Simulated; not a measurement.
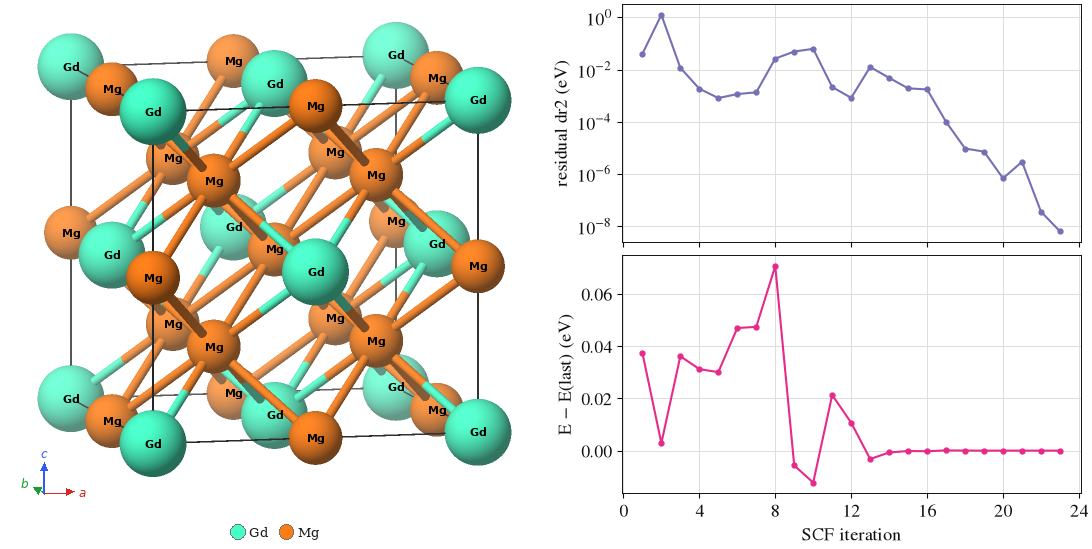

Beside the plot: the structure in its conventional cell.

The plot shows the SCF iterations of a calculation: density residual dr2, Harris–Foulkes energy less its last value. The starting density is a sum of atomic densities corrected by a trained network.

Program: an electronic-structure code.

```
crystal:
  lattice:
    - [0.0, 3.655, 3.655]
    - [3.655, 0.0, 3.655]
    - [3.655, 3.655, 0.0]
  atoms:
    - { symbol: Gd, position: [0.0, 0.0, 0.0] }
    - { symbol: Mg, position: [0.5, 0.5, 0.5] }
    - { symbol: Mg, position: [0.25, 0.25, 0.25] }
    - { symbol: Mg, position: [0.75, 0.75, 0.75] }
hamiltonian:
  xc: pbe
  pseudopotentials: { kind: paw }
basis:
  ecutwfc: 420
kpoints:
  mp_grid: { grid: [7, 7, 7] }
scf:
  occupations: { method: fermi_dirac, width: 0.05 }
  lower_state_search: "off"
  algorithm: density_mixing
  max_iter: 100
  mixing: { algorithm: broyden, beta: 0.3, preconditioner: local_kerker }
output:
  forces: true
  stress: true
```

Command:
```bash
dft run input.yaml --threads 2 --pin off --max-ram 5120MiB --backend cpu --events-out ev --progress --plain --runs-dir out
```

**Was self-consistency reached?**

Converged, in 23 iterations. The residual falls unevenly and jumps up by a factor of two or more 4 times on the way down, most sharply at step 2 (by a factor of about 30).

**Read the residual at the first and at the last step drawn.**

It starts near 0.04 and ends near 6 × 10⁻⁹ eV.

The run behind this (4 atoms in its input) took 2.1 s on 2 threads of Intel Xeon 6975P-C (Granite Rapids), with a peak memory of 0.53 GiB. The host was shared, so the time is rough. The program was a development build.
